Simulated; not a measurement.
# MgAs (quartet): PBE, BLYP, r2SCAN, B97M-V, PBE0, B3LYP over vertical spin and charge gaps, def2-QZVPP

How well do these functionals follow the top wave-function level for MgAs (quartet) over vertical spin and charge gaps?

Computed with an electronic-structure code, Gaussian basis. Level: def2-QZVPP, all electrons in the functionals.

The runs, in order: PBE, BLYP, r2SCAN, B97M-V, PBE0, B3LYP, at charge 0, quartet; charge 0, doublet; charge 0, sextet; charge 1, triplet; charge 1, quintet.

10 further runs of the same task are left out: 10 set aside as unsound or not needed.

## Step 1: What is computed

The geometry is a PBE0/def2-TZVP stationary point (not a proven minimum). No spin-orbit coupling is included. The filled d shell of As may be among the frozen orbitals whatever the setting's name suggests; the logs give the count.

2 atoms, charge 0, spin multiplicity 4.

Atoms are counted from 1 here; the program's logs count them from 0.

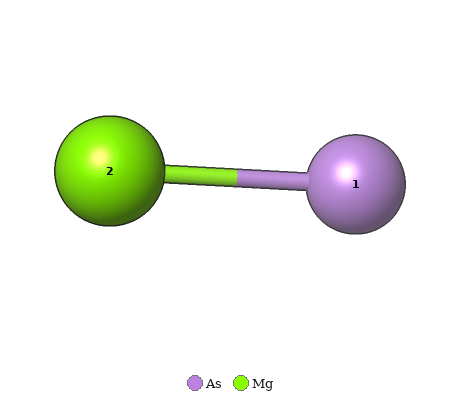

The structure; arsenic purple, magnesium green; atoms are numbered from 1 in the order of the file.

As a file:

```xyz
2
charge 0, multiplicity 4
As    0.0000    0.0000    0.0000
Mg    0.0000    0.0000    2.6432
```

No dispersion term is added; B97M-V holds VV10 nonlocal correlation. B3LYP takes the VWN-RPA correlation.

The geometry shown and the zero of energy belong to the point charge 0, quartet. The yardstick, RCCSD(T), and other wave-function levels (R restricted, U unrestricted, valence and pair active spaces) come from earlier runs.

## Step 2: PBE, charge 0, quartet

Contents of in.yaml:

```yaml
crystal:
  periodic: [false, false, false]
  atoms:
    - {symbol: As, position_ang: [0.000000, 0.000000, 0.000000]}
    - {symbol: Mg, position_ang: [0.000000, 0.000000, 2.643200]}
basis:
  gaussian: {orbitals: "def2-QZVPP.json"}
magnetization: {spin_polarized: true, initial_magnetization: 3}
hamiltonian: {xc: {name: PBE}}
output: {orbitals: {seedname: orbitals}}
```

Started as:

```bash
> dft run in.yaml --threads 1 --pin off --events-out ev --progress --plain --max-ram 2393MiB
```

The program printed (excerpt; [...] marks lines left out):

```text
Functional definition: PBE
  name "PBE"
  cite "Perdew, Burke & Ernzerhof, Phys. Rev. Lett. 77, 3865 (1996) doi:10.1103/PhysRevLett.77.3865"
  parent pbe
[...]
859 factors; their error is unknown
[...]
mean field -66273.41327792 eV, -2435.5030162307 hartree, gradient 1.2e-5 eV, S^2 3.755737; 3 other end points of the search recorded, 0 dependent functions left out
reference -66273.41331758 eV, -2435.5030176881 hartree; 24, 21 occupied and 128, 131 virtual orbitals, 859 factors
Total energy: -66273.41331758 eV, -2435.5030176881 hartree
```

Wall time 7.5 s (1 thread of Arm Neoverse V2, shared host); peak memory 0.28 GiB.

From the report: ⟨S²⟩ of the determinant 3.756 (pure quartet: 3.75).

## Step 3: PBE, charge 0, doublet

in.yaml: that of step 2 with these lines changed.

```diff
@@ -7,3 +7,3 @@
   gaussian: {orbitals: "def2-QZVPP.json"}
-magnetization: {spin_polarized: true, initial_magnetization: 3}
+magnetization: {spin_polarized: true, initial_magnetization: 1}
 hamiltonian: {xc: {name: PBE}}
```

Same command.

The program printed (excerpt; [...] marks lines left out):

```text
Functional definition: PBE
  name "PBE"
  cite "Perdew, Burke & Ernzerhof, Phys. Rev. Lett. 77, 3865 (1996) doi:10.1103/PhysRevLett.77.3865"
  parent pbe
[...]
859 factors; their error is unknown
[...]
mean field -66273.25033355 eV, -2435.4970281354 hartree, gradient 6.3e-6 eV, S^2 1.626690; 19 other end points of the search recorded, 0 dependent functions left out
reference -66273.25037038 eV, -2435.4970294889 hartree; 23, 22 occupied and 129, 130 virtual orbitals, 859 factors
Total energy: -66273.25037038 eV, -2435.4970294889 hartree
```

It took 43 s on 1 thread of Arm Neoverse V2, shared host; peak memory 0.33 GiB.

From the report: ⟨S²⟩ of the determinant 1.627 (pure doublet: 0.75). The determinant is far from a pure spin state, so its energy mixes those of several spin states (harmless only where they are near-degenerate, as at dissociation).

From charge 0, quartet: +3.8 kcal/mol.

## Step 4: PBE, charge 0, sextet

in.yaml: that of step 3 with these lines changed.

```diff
@@ -7,3 +7,3 @@
   gaussian: {orbitals: "def2-QZVPP.json"}
-magnetization: {spin_polarized: true, initial_magnetization: 1}
+magnetization: {spin_polarized: true, initial_magnetization: 5}
 hamiltonian: {xc: {name: PBE}}
```

The command is unchanged.

The program printed (excerpt; [...] marks lines left out):

```text
Functional definition: PBE
  name "PBE"
  cite "Perdew, Burke & Ernzerhof, Phys. Rev. Lett. 77, 3865 (1996) doi:10.1103/PhysRevLett.77.3865"
  parent pbe
[...]
859 factors; their error is unknown
[...]
mean field -66269.47233337 eV, -2435.3581891897 hartree, gradient 6.0e-5 eV, S^2 8.750633; 4 other end points of the search recorded, 0 dependent functions left out
reference -66269.47237445 eV, -2435.3581906994 hartree; 25, 20 occupied and 127, 132 virtual orbitals, 859 factors
Total energy: -66269.47237445 eV, -2435.3581906994 hartree
```

It took 10 s on 1 thread of Arm Neoverse V2, shared host; peak memory 0.27 GiB.

From the report: ⟨S²⟩ of the determinant 8.751 (pure sextet: 8.75).

From charge 0, quartet: +90.9 kcal/mol.

## Step 5: PBE, charge 1, triplet

in.yaml: that of step 4 with these lines changed.

```diff
@@ -7,3 +7,4 @@
   gaussian: {orbitals: "def2-QZVPP.json"}
-magnetization: {spin_polarized: true, initial_magnetization: 5}
+total_charge: 1
+magnetization: {spin_polarized: true, initial_magnetization: 2}
 hamiltonian: {xc: {name: PBE}}
```

The command is unchanged.

The program printed (excerpt; [...] marks lines left out):

```text
Functional definition: PBE
  name "PBE"
  cite "Perdew, Burke & Ernzerhof, Phys. Rev. Lett. 77, 3865 (1996) doi:10.1103/PhysRevLett.77.3865"
  parent pbe
[...]
859 factors; their error is unknown
[...]
mean field -66266.68746177 eV, -2435.2558470459 hartree, gradient 3.8e-5 eV, S^2 2.045978; 5 other end points of the search recorded, 0 dependent functions left out
reference -66266.68750069 eV, -2435.2558484763 hartree; 23, 21 occupied and 129, 131 virtual orbitals, 859 factors
Total energy: -66266.68750069 eV, -2435.2558484763 hartree
```

Wall time 11 s (1 thread of Arm Neoverse V2, shared host); peak memory 0.28 GiB.

From the report: ⟨S²⟩ of the determinant 2.046 (pure triplet: 2.00).

From charge 0, quartet: +155.1 kcal/mol.

## Step 6: PBE, charge 1, quintet

in.yaml: that of step 5 with these lines changed.

```diff
@@ -8,3 +8,3 @@
 total_charge: 1
-magnetization: {spin_polarized: true, initial_magnetization: 2}
+magnetization: {spin_polarized: true, initial_magnetization: 4}
 hamiltonian: {xc: {name: PBE}}
```

Launched as before.

The program printed (excerpt; [...] marks lines left out):

```text
Functional definition: PBE
  name "PBE"
  cite "Perdew, Burke & Ernzerhof, Phys. Rev. Lett. 77, 3865 (1996) doi:10.1103/PhysRevLett.77.3865"
  parent pbe
[...]
859 factors; their error is unknown
[...]
mean field -66264.99851629 eV, -2435.1937794445 hartree, gradient 1.5e-5 eV, S^2 6.000637; 0 other end points of the search recorded, 0 dependent functions left out
reference -66264.99856127 eV, -2435.1937810973 hartree; 24, 20 occupied and 128, 132 virtual orbitals, 859 factors
Total energy: -66264.99856127 eV, -2435.1937810973 hartree
```

Run time: 3.6 s. Hardware: 1 thread of Arm Neoverse V2, shared host.

From the report: ⟨S²⟩ of the determinant 6.001 (pure quintet: 6.00).

From charge 0, quartet: +194.0 kcal/mol.

## Step 7: BLYP, charge 0, quartet

Contents of in.yaml:

```yaml
crystal:
  periodic: [false, false, false]
  atoms:
    - {symbol: As, position_ang: [0.000000, 0.000000, 0.000000]}
    - {symbol: Mg, position_ang: [0.000000, 0.000000, 2.643200]}
basis:
  gaussian: {orbitals: "def2-QZVPP.json"}
magnetization: {spin_polarized: true, initial_magnetization: 3}
hamiltonian: {xc: {name: BLYP}}
```

Same command.

The program printed (excerpt; [...] marks lines left out):

```text
Functional definition: BLYP
  name "BLYP"
  cite "Becke, Phys. Rev. A 38, 3098 (1988) doi:10.1103/PhysRevA.38.3098"
  cite "Lee, Yang & Parr, Phys. Rev. B 37, 785 (1988) doi:10.1103/PhysRevB.37.785"
[...]
859 factors; their error is unknown
[...]
mean field -66287.50386218 eV, -2436.0208356514 hartree, gradient 5.7e-6 eV, S^2 3.754419; 3 other end points of the search recorded, 0 dependent functions left out
reference -66287.50411005 eV, -2436.0208447604 hartree; 24, 21 occupied and 128, 131 virtual orbitals, 859 factors
Total energy: -66287.50411005 eV, -2436.0208447604 hartree
```

Wall time 9 s (1 thread of Arm Neoverse V2, shared host); peak memory 0.28 GiB.

From the report: ⟨S²⟩ of the determinant 3.754 (pure quartet: 3.75).

## Step 8: BLYP, charge 0, doublet

in.yaml: that of step 7 with these lines changed.

```diff
@@ -7,3 +7,3 @@
   gaussian: {orbitals: "def2-QZVPP.json"}
-magnetization: {spin_polarized: true, initial_magnetization: 3}
+magnetization: {spin_polarized: true, initial_magnetization: 1}
 hamiltonian: {xc: {name: BLYP}}
```

Launched as before.

The program printed (excerpt; [...] marks lines left out):

```text
Functional definition: BLYP
  name "BLYP"
  cite "Becke, Phys. Rev. A 38, 3098 (1988) doi:10.1103/PhysRevA.38.3098"
  cite "Lee, Yang & Parr, Phys. Rev. B 37, 785 (1988) doi:10.1103/PhysRevB.37.785"
[...]
859 factors; their error is unknown
[...]
mean field -66287.41677618 eV, -2436.0176352996 hartree, gradient 2.5e-6 eV, S^2 1.459988; 15 other end points of the search recorded, 0 dependent functions left out
reference -66287.41702063 eV, -2436.0176442833 hartree; 23, 22 occupied and 129, 130 virtual orbitals, 859 factors
Total energy: -66287.41702063 eV, -2436.0176442833 hartree
```

Wall time 46 s (1 thread of Arm Neoverse V2, shared host); peak memory 0.33 GiB.

From the report: ⟨S²⟩ of the determinant 1.460 (pure doublet: 0.75). The determinant is far from a pure spin state, so its energy mixes those of several spin states (harmless only where they are near-degenerate, as at dissociation).

From charge 0, quartet: +2.0 kcal/mol.

## Step 9: BLYP, charge 0, sextet

in.yaml: that of step 8 with these lines changed.

```diff
@@ -7,3 +7,3 @@
   gaussian: {orbitals: "def2-QZVPP.json"}
-magnetization: {spin_polarized: true, initial_magnetization: 1}
+magnetization: {spin_polarized: true, initial_magnetization: 5}
 hamiltonian: {xc: {name: BLYP}}
```

Launched as before.

The program printed (excerpt; [...] marks lines left out):

```text
Functional definition: BLYP
  name "BLYP"
  cite "Becke, Phys. Rev. A 38, 3098 (1988) doi:10.1103/PhysRevA.38.3098"
  cite "Lee, Yang & Parr, Phys. Rev. B 37, 785 (1988) doi:10.1103/PhysRevB.37.785"
[...]
859 factors; their error is unknown
[...]
mean field -66283.28947412 eV, -2435.8659597466 hartree, gradient 3.1e-5 eV, S^2 8.750489; 4 other end points of the search recorded, 0 dependent functions left out
reference -66283.28974845 eV, -2435.8659698281 hartree; 25, 20 occupied and 127, 132 virtual orbitals, 859 factors
Total energy: -66283.28974845 eV, -2435.8659698281 hartree
```

Run time: 12 s. Hardware: 1 thread of Arm Neoverse V2, shared host; peak memory 0.27 GiB.

From the report: ⟨S²⟩ of the determinant 8.750 (pure sextet: 8.75).

From charge 0, quartet: +97.2 kcal/mol.

## Step 10: BLYP, charge 1, triplet

in.yaml: that of step 9 with these lines changed.

```diff
@@ -7,3 +7,4 @@
   gaussian: {orbitals: "def2-QZVPP.json"}
-magnetization: {spin_polarized: true, initial_magnetization: 5}
+total_charge: 1
+magnetization: {spin_polarized: true, initial_magnetization: 2}
 hamiltonian: {xc: {name: BLYP}}
```

The command is unchanged.

The program printed (excerpt; [...] marks lines left out):

```text
Functional definition: BLYP
  name "BLYP"
  cite "Becke, Phys. Rev. A 38, 3098 (1988) doi:10.1103/PhysRevA.38.3098"
  cite "Lee, Yang & Parr, Phys. Rev. B 37, 785 (1988) doi:10.1103/PhysRevB.37.785"
[...]
859 factors; their error is unknown
[...]
mean field -66280.93053644 eV, -2435.7792703859 hartree, gradient 3.3e-5 eV, S^2 2.027668; 5 other end points of the search recorded, 0 dependent functions left out
reference -66280.93079975 eV, -2435.7792800624 hartree; 23, 21 occupied and 129, 131 virtual orbitals, 859 factors
Total energy: -66280.93079975 eV, -2435.7792800624 hartree
```

Run time: 12 s. Hardware: 1 thread of Arm Neoverse V2, shared host; peak memory 0.28 GiB.

From the report: ⟨S²⟩ of the determinant 2.028 (pure triplet: 2.00).

From charge 0, quartet: +151.6 kcal/mol.

## Step 11: BLYP, charge 1, quintet

in.yaml: that of step 10 with these lines changed.

```diff
@@ -8,3 +8,3 @@
 total_charge: 1
-magnetization: {spin_polarized: true, initial_magnetization: 2}
+magnetization: {spin_polarized: true, initial_magnetization: 4}
 hamiltonian: {xc: {name: BLYP}}
```

The command is unchanged.

The program printed (excerpt; [...] marks lines left out):

```text
Functional definition: BLYP
  name "BLYP"
  cite "Becke, Phys. Rev. A 38, 3098 (1988) doi:10.1103/PhysRevA.38.3098"
  cite "Lee, Yang & Parr, Phys. Rev. B 37, 785 (1988) doi:10.1103/PhysRevB.37.785"
[...]
859 factors; their error is unknown
[...]
mean field -66279.08572476 eV, -2435.7114748070 hartree, gradient 6.7e-5 eV, S^2 6.000470; 0 other end points of the search recorded, 0 dependent functions left out
reference -66279.08600077 eV, -2435.7114849503 hartree; 24, 20 occupied and 128, 132 virtual orbitals, 859 factors
Total energy: -66279.08600077 eV, -2435.7114849503 hartree
```

It took 4.2 s on 1 thread of Arm Neoverse V2, shared host.

From the report: ⟨S²⟩ of the determinant 6.000 (pure quintet: 6.00).

From charge 0, quartet: +194.1 kcal/mol.

## Step 12: r2SCAN, charge 0, quartet

Contents of in.yaml:

```yaml
crystal:
  periodic: [false, false, false]
  atoms:
    - {symbol: As, position_ang: [0.000000, 0.000000, 0.000000]}
    - {symbol: Mg, position_ang: [0.000000, 0.000000, 2.643200]}
basis:
  gaussian: {orbitals: "def2-QZVPP.json"}
magnetization: {spin_polarized: true, initial_magnetization: 3}
hamiltonian: {xc: {name: r2SCAN}}
```

Launched as before.

The program printed (excerpt; [...] marks lines left out):

```text
Functional definition: r2SCAN
  name "r2SCAN"
  cite "Furness, Kaplan, Ning, Perdew & Sun, J. Phys. Chem. Lett. 11, 8208 (2020) doi:10.1021/acs.jpclett.0c02405"
  cite "Furness, Kaplan, Ning, Perdew & Sun, J. Phys. Chem. Lett. 11, 9248 (2020) doi:10.1021/acs.jpclett.0c03077"
  parent r2scan
[...]
859 factors; their error is unknown
[...]
mean field -66284.85890268 eV, -2435.9236351824 hartree, gradient 1.9e-5 eV, S^2 3.763065; 0 other end points of the search recorded, 0 dependent functions left out
reference -66284.85892375 eV, -2435.9236359567 hartree; 24, 21 occupied and 128, 131 virtual orbitals, 859 factors
Total energy: -66284.85892375 eV, -2435.9236359567 hartree
```

Wall time 9.5 s (1 thread of Arm Neoverse V2, shared host); peak memory 0.3 GiB.

From the report: ⟨S²⟩ of the determinant 3.763 (pure quartet: 3.75).

## Step 13: r2SCAN, charge 0, doublet

in.yaml: that of step 12 with these lines changed.

```diff
@@ -7,3 +7,3 @@
   gaussian: {orbitals: "def2-QZVPP.json"}
-magnetization: {spin_polarized: true, initial_magnetization: 3}
+magnetization: {spin_polarized: true, initial_magnetization: 1}
 hamiltonian: {xc: {name: r2SCAN}}
```

The command is unchanged.

The program printed (excerpt; [...] marks lines left out):

```text
Functional definition: r2SCAN
  name "r2SCAN"
  cite "Furness, Kaplan, Ning, Perdew & Sun, J. Phys. Chem. Lett. 11, 8208 (2020) doi:10.1021/acs.jpclett.0c02405"
  cite "Furness, Kaplan, Ning, Perdew & Sun, J. Phys. Chem. Lett. 11, 9248 (2020) doi:10.1021/acs.jpclett.0c03077"
  parent r2scan
[...]
859 factors; their error is unknown
[...]
mean field -66284.71009948 eV, -2435.9181667656 hartree, gradient 1.5e-6 eV, S^2 1.764070; 7 other end points of the search recorded, 0 dependent functions left out
reference -66284.71012193 eV, -2435.9181675908 hartree; 23, 22 occupied and 129, 130 virtual orbitals, 859 factors
Total energy: -66284.71012193 eV, -2435.9181675908 hartree
```

Run time: 77 s. Hardware: 1 thread of Arm Neoverse V2, shared host; peak memory 0.37 GiB.

From the report: ⟨S²⟩ of the determinant 1.764 (pure doublet: 0.75). The determinant is far from a pure spin state, so its energy mixes those of several spin states (harmless only where they are near-degenerate, as at dissociation).

From charge 0, quartet: +3.4 kcal/mol.

## Step 14: r2SCAN, charge 0, sextet

in.yaml: that of step 13 with these lines changed.

```diff
@@ -7,3 +7,3 @@
   gaussian: {orbitals: "def2-QZVPP.json"}
-magnetization: {spin_polarized: true, initial_magnetization: 1}
+magnetization: {spin_polarized: true, initial_magnetization: 5}
 hamiltonian: {xc: {name: r2SCAN}}
```

Same command.

The program printed (excerpt; [...] marks lines left out):

```text
Functional definition: r2SCAN
  name "r2SCAN"
  cite "Furness, Kaplan, Ning, Perdew & Sun, J. Phys. Chem. Lett. 11, 8208 (2020) doi:10.1021/acs.jpclett.0c02405"
  cite "Furness, Kaplan, Ning, Perdew & Sun, J. Phys. Chem. Lett. 11, 9248 (2020) doi:10.1021/acs.jpclett.0c03077"
  parent r2scan
[...]
859 factors; their error is unknown
[...]
mean field -66281.06941988 eV, -2435.7843742582 hartree, gradient 7.7e-5 eV, S^2 8.750886; 1 other end points of the search recorded, 0 dependent functions left out
reference -66281.06944386 eV, -2435.7843751395 hartree; 25, 20 occupied and 127, 132 virtual orbitals, 859 factors
Total energy: -66281.06944386 eV, -2435.7843751395 hartree
```

Run time: 12 s. Hardware: 1 thread of Arm Neoverse V2, shared host; peak memory 0.32 GiB.

From the report: ⟨S²⟩ of the determinant 8.751 (pure sextet: 8.75).

From charge 0, quartet: +87.4 kcal/mol.

## Step 15: r2SCAN, charge 1, triplet

in.yaml: that of step 14 with these lines changed.

```diff
@@ -7,3 +7,4 @@
   gaussian: {orbitals: "def2-QZVPP.json"}
-magnetization: {spin_polarized: true, initial_magnetization: 5}
+total_charge: 1
+magnetization: {spin_polarized: true, initial_magnetization: 2}
 hamiltonian: {xc: {name: r2SCAN}}
```

Launched as before.

The program printed (excerpt; [...] marks lines left out):

```text
Functional definition: r2SCAN
  name "r2SCAN"
  cite "Furness, Kaplan, Ning, Perdew & Sun, J. Phys. Chem. Lett. 11, 8208 (2020) doi:10.1021/acs.jpclett.0c02405"
  cite "Furness, Kaplan, Ning, Perdew & Sun, J. Phys. Chem. Lett. 11, 9248 (2020) doi:10.1021/acs.jpclett.0c03077"
  parent r2scan
[...]
859 factors; their error is unknown
[...]
mean field -66278.03058234 eV, -2435.6726990385 hartree, gradient 6.1e-5 eV, S^2 2.128804; 2 other end points of the search recorded, 0 dependent functions left out
reference -66278.03059827 eV, -2435.6726996239 hartree; 23, 21 occupied and 129, 131 virtual orbitals, 859 factors
Total energy: -66278.03059827 eV, -2435.6726996239 hartree
```

Wall time 12 s (1 thread of Arm Neoverse V2, shared host); peak memory 0.3 GiB.

From the report: ⟨S²⟩ of the determinant 2.129 (pure triplet: 2.00).

From charge 0, quartet: +157.5 kcal/mol.

## Step 16: r2SCAN, charge 1, quintet

in.yaml: that of step 15 with these lines changed.

```diff
@@ -8,3 +8,3 @@
 total_charge: 1
-magnetization: {spin_polarized: true, initial_magnetization: 2}
+magnetization: {spin_polarized: true, initial_magnetization: 4}
 hamiltonian: {xc: {name: r2SCAN}}
```

Launched as before.

The program printed (excerpt; [...] marks lines left out):

```text
Functional definition: r2SCAN
  name "r2SCAN"
  cite "Furness, Kaplan, Ning, Perdew & Sun, J. Phys. Chem. Lett. 11, 8208 (2020) doi:10.1021/acs.jpclett.0c02405"
  cite "Furness, Kaplan, Ning, Perdew & Sun, J. Phys. Chem. Lett. 11, 9248 (2020) doi:10.1021/acs.jpclett.0c03077"
  parent r2scan
[...]
859 factors; their error is unknown
[...]
mean field -66276.57953148 eV, -2435.6193739027 hartree, gradient 3.2e-5 eV, S^2 6.000936; 0 other end points of the search recorded, 0 dependent functions left out
reference -66276.57954787 eV, -2435.6193745050 hartree; 24, 20 occupied and 128, 132 virtual orbitals, 859 factors
Total energy: -66276.57954787 eV, -2435.6193745050 hartree
```

Run time: 9 s. Hardware: 1 thread of Arm Neoverse V2, shared host.

From the report: ⟨S²⟩ of the determinant 6.001 (pure quintet: 6.00).

From charge 0, quartet: +190.9 kcal/mol.

## Step 17: B97M-V, charge 0, quartet

Contents of in.yaml:

```yaml
crystal:
  periodic: [false, false, false]
  atoms:
    - {symbol: As, position_ang: [0.000000, 0.000000, 0.000000]}
    - {symbol: Mg, position_ang: [0.000000, 0.000000, 2.643200]}
basis:
  gaussian: {orbitals: "def2-QZVPP.json"}
magnetization: {spin_polarized: true, initial_magnetization: 3}
hamiltonian: {xc: {name: B97M-V}}
```

Same command.

The program printed (excerpt; [...] marks lines left out):

```text
Functional definition: B97M-V
  name "B97M-V"
  cite "Mardirossian & Head-Gordon, J. Chem. Phys. 142, 074111 (2015) doi:10.1063/1.4907719"
  cite "Becke, J. Chem. Phys. 107, 8554 (1997) doi:10.1063/1.475007"
  cite "Vydrov & Van Voorhis, J. Chem. Phys. 133, 244103 (2010) doi:10.1063/1.3521275"
  # Of w^i u^j: cxij and so on, Table III.
[...]
  gx(w, u) = cx00 + cx01*u + cx02*u^2 + (cx10 + cx11*u)*w
[...]
  gos(w, u) = cos00 + cos01*u + cos03*u^3 + cos10*w + cos32*w^3*u^2
[...]
      + integral(e_c_pw_mod_opposite_spin*gos(b97_w_opposite, b97_u_opposite)) + vv10(b, c)
859 factors; their error is unknown
[...]
mean field -66273.16740802 eV, -2435.4939806785 hartree, gradient 3.5e-5 eV, S^2 3.756496; 0 other end points of the search recorded, 0 dependent functions left out
reference -66273.16746338 eV, -2435.4939827128 hartree; 24, 21 occupied and 128, 131 virtual orbitals, 859 factors
Total energy: -66273.16746338 eV, -2435.4939827128 hartree
```

It took 13 s on 1 thread of Arm Neoverse V2, shared host; peak memory 0.32 GiB.

From the report: ⟨S²⟩ of the determinant 3.756 (pure quartet: 3.75).

(Part 1 of 2 ends here.)
